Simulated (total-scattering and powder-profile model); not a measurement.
# Peak widths in the powder pattern of CrB₂: size and strain

CrB₂, hexagonal, space group P6/mmm (No. 191); a = 2.970 Å and c = 3.070 Å. The lines were simulated for Mo Kα₁ and Kα₂ radiation with everything equal but the crystallites: large ones, ones of 30 nm and 8 nm, and ones with a microstrain of 0.2 %. The left panel shows the shape that the simulation gives one line, without its neighbours; the right one shows the widths of all lines. All widths are those of the Kα₁ line alone; the Kα₂ line beside it widens the peak that is measured.

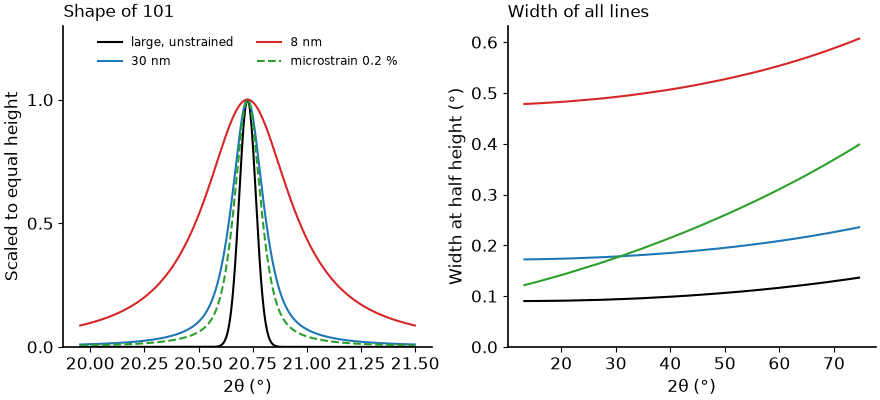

(101) at 20.7° is 0.091° wide for large, unstrained crystallites, which is the instrument's share, and 0.483° for crystallites of 8 nm. Scherrer's formula D = 0.9λ/(β cos θ), with the difference of 0.392° as β, gives 9.5 nm against the 8 nm put in; the two widths don't simply add, since the instrument's part is Gaussian and that of the size Lorentzian. Microstrain, a spread of the lattice constants, broadens lines by 4ε tan θ and so acts most at high angles (0.122° to 0.398° wide over this range at 0.2 %), while the size broadens them by 1/cos θ, nearly evenly at low angles. That difference tells the two apart.
